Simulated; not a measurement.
# Mg on the Ga site in Ga₂O₃: how the atoms around it move

Mg on the Ga site in Ga₂O₃, a crystal with space group C2/m: charge state −1, in a supercell of 120 atoms. The atoms were relaxed with r²SCAN.

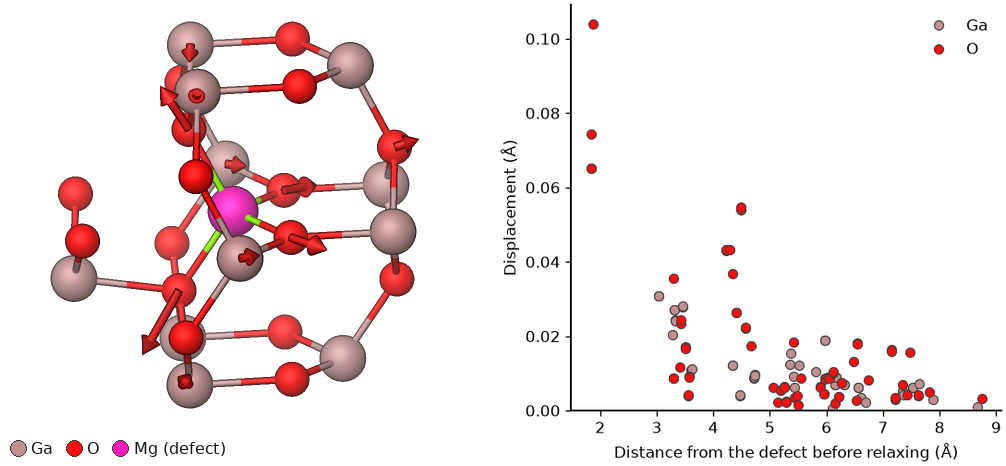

Left: the surroundings of the defect before relaxing, with arrows 14 times as long as the displacements. Right: how far each other atom moves.

The nearest neighbours of the Mg atom are four O. Their distance from it grows from 1.84 to 1.92 Å on average. The largest displacement of another atom is 0.10 Å; beyond 4.6 Å, half the shortest distance between a defect and its periodic image, no atom moves by more than 0.03 Å.

Measured cost: 9.5 s on 1 × NVIDIA GB200 (shared by up to 2 runs) with 32 threads of Arm Neoverse V2, shared host (relaxation of atoms, r2SCAN, MgGa47O72, 120 atoms, charge -1, k-mesh 1×1×1, cutoff 500 eV).
